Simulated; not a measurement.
# TiSe₂: Eliashberg function

TiSe₂ (space group P3̄m1, No. 164); a = 3.543 Å and c = 6.746 Å. Computed with PBE: phonons by linear response on 3 × 3 × 2 wavevectors and couplings interpolated to a 24 × 24 × 12 mesh, at the computed lattice constants.

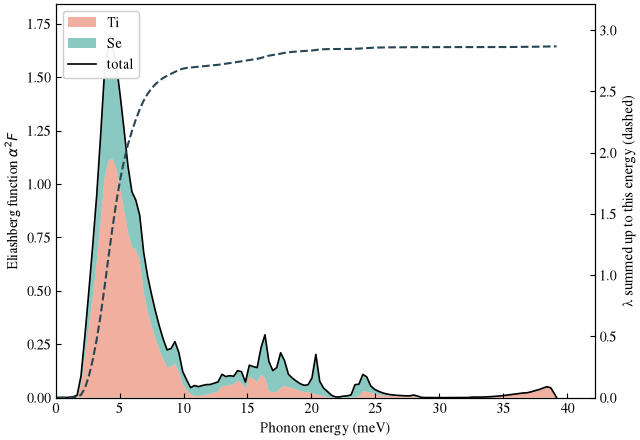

α²F counts the phonons at each energy, weighted by how strongly they scatter electrons at the Fermi level; λ is twice the integral of α²F(ω)/ω. The dashed line ends at λ = 2.87. Half of it comes from phonons under 4.5 meV. Ti accounts for 67 % of λ. The logarithmic mean of the phonon energies, weighted by the coupling, is 4.1 meV. Halving the mesh of the coupling within this run changes λ by 6 %, so it is settled no better than that.

Its layers are held together partly by dispersion forces, which PBE leaves out, so spacings and soft modes between them are uncertain. Below a transition temperature real TiSe₂ is distorted by a charge-density wave; this is the undistorted cell.

Cost of the run (DFPT phonons and electron-phonon coupling, PBE, TiSe2, 3 atoms, k-mesh 18×18×8, cutoff 420 eV, q-mesh 3×3×2, dense mesh 24×24×12): 63 s of wall time on 1 × NVIDIA GB200 (shared by up to 2 runs) with 16 threads of Arm Neoverse V2, shared host.
